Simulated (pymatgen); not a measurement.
# X-ray and neutron powder patterns of Ti₃B₄

Ti₃B₄ (space group Immm, No. 71); a = 3.035 Å, b = 3.260 Å and c = 13.725 Å (computed by DFT). The two patterns below are simulations from the same structure, for Cu Kα radiation (1.5418 Å) and neutrons of 2.41 Å (without magnetic scattering). The axis d doesn’t depend on the wavelength, so lines of the same planes stand at the same place.

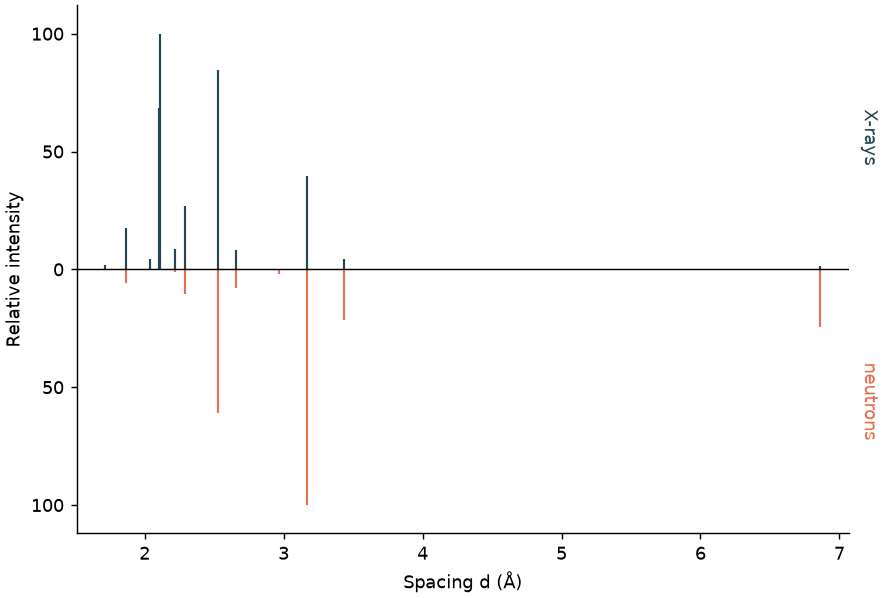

In the range that both cover, (112) (d = 2.113 Å) is the strongest line with X-rays and (011) (d = 3.172 Å) with neutrons. (011) goes from 40 % with X-rays to 100 % with neutrons. X-rays scatter from electrons, so Ti with 22 of them outweighs B with 5, and the atoms' scattering falls off towards small d. Neutrons scatter from nuclei, without such a fall-off, and with scattering lengths that have nothing to do with the number of electrons: −3.4 fm for Ti and 5.3 fm for B. The negative sign of Ti means a phase opposite to that of the other nuclei. The X-ray pattern was computed with B factors of 1.4 to 2.1 Å², the neutron pattern with the atoms at rest. Both patterns are scaled to their strongest line in the range shown; lines under about 0.5 % are missing. The run says nothing on whether this crystal structure is the stable one.

Wall times of the underlying runs (pymatgen, Ti3B4), all on 1 thread of Intel Xeon Platinum 8259CL at 2.50GHz (Skylake/Cascade Lake), shared host:

| run | wall time |
| --- | --- |
| X-ray powder pattern | 2 s |
| neutron powder pattern | 1.9 s |
